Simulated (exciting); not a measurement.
```xyz
2
Lattice="2.9084 0.0000 0.0000 0.0000 2.9084 0.0000 0.0000 0.0000 4.1034" Properties=species:S:1:pos:R:3 pbc="T T T"
Si    1.4542    1.4542    2.0517
Mg    0.0000    0.0000    0.0000
```

Space group P4/mmm; a structure from a database of computed crystals, not necessarily the ambient phase.

Theory: Kohn-Sham DFT of a periodic cell, LDA, all-electron LAPW+lo, shipped species files in exciting.

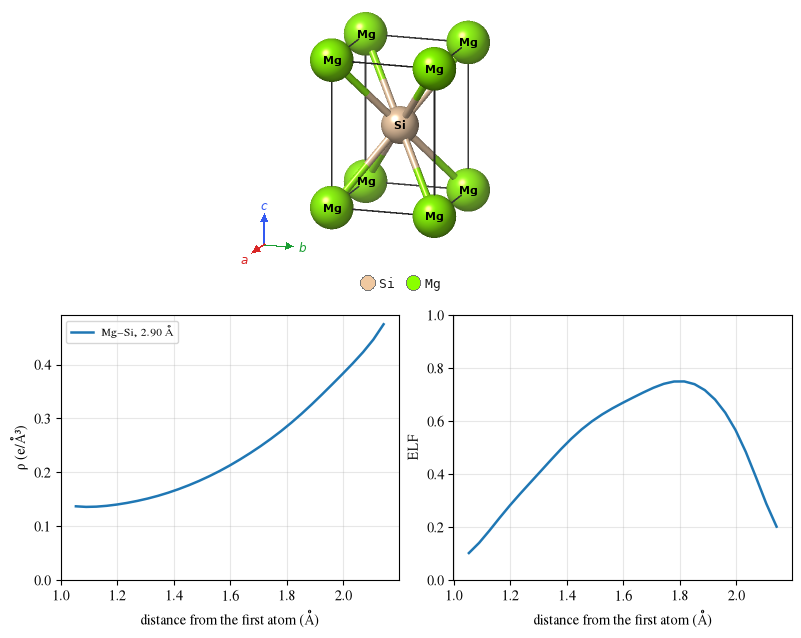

MgSi. Total electron density and ELF along straight lines between neighbouring atoms. The curves leave out the atomic cores. The structure is drawn too.

Q: What can be read from the curves?

A: Mg–Si (2.90 Å): the density is about 0.18 e/Å³ at the midpoint, with its minimum of 0.14 e/Å³ about 1.1 Å from Mg; the ELF peaks at about 0.75 in the valence shell of Si, 1.1 Å from its nucleus, and is about 0.55 at the midpoint.

Timing: the LDA single point behind this (2 atoms in its input) took 29 s of wall time on one thread of Arm Neoverse V2. Command: `OMP_NUM_THREADS=1 exciting_smp`. The host was shared with other jobs, which can slow a run.
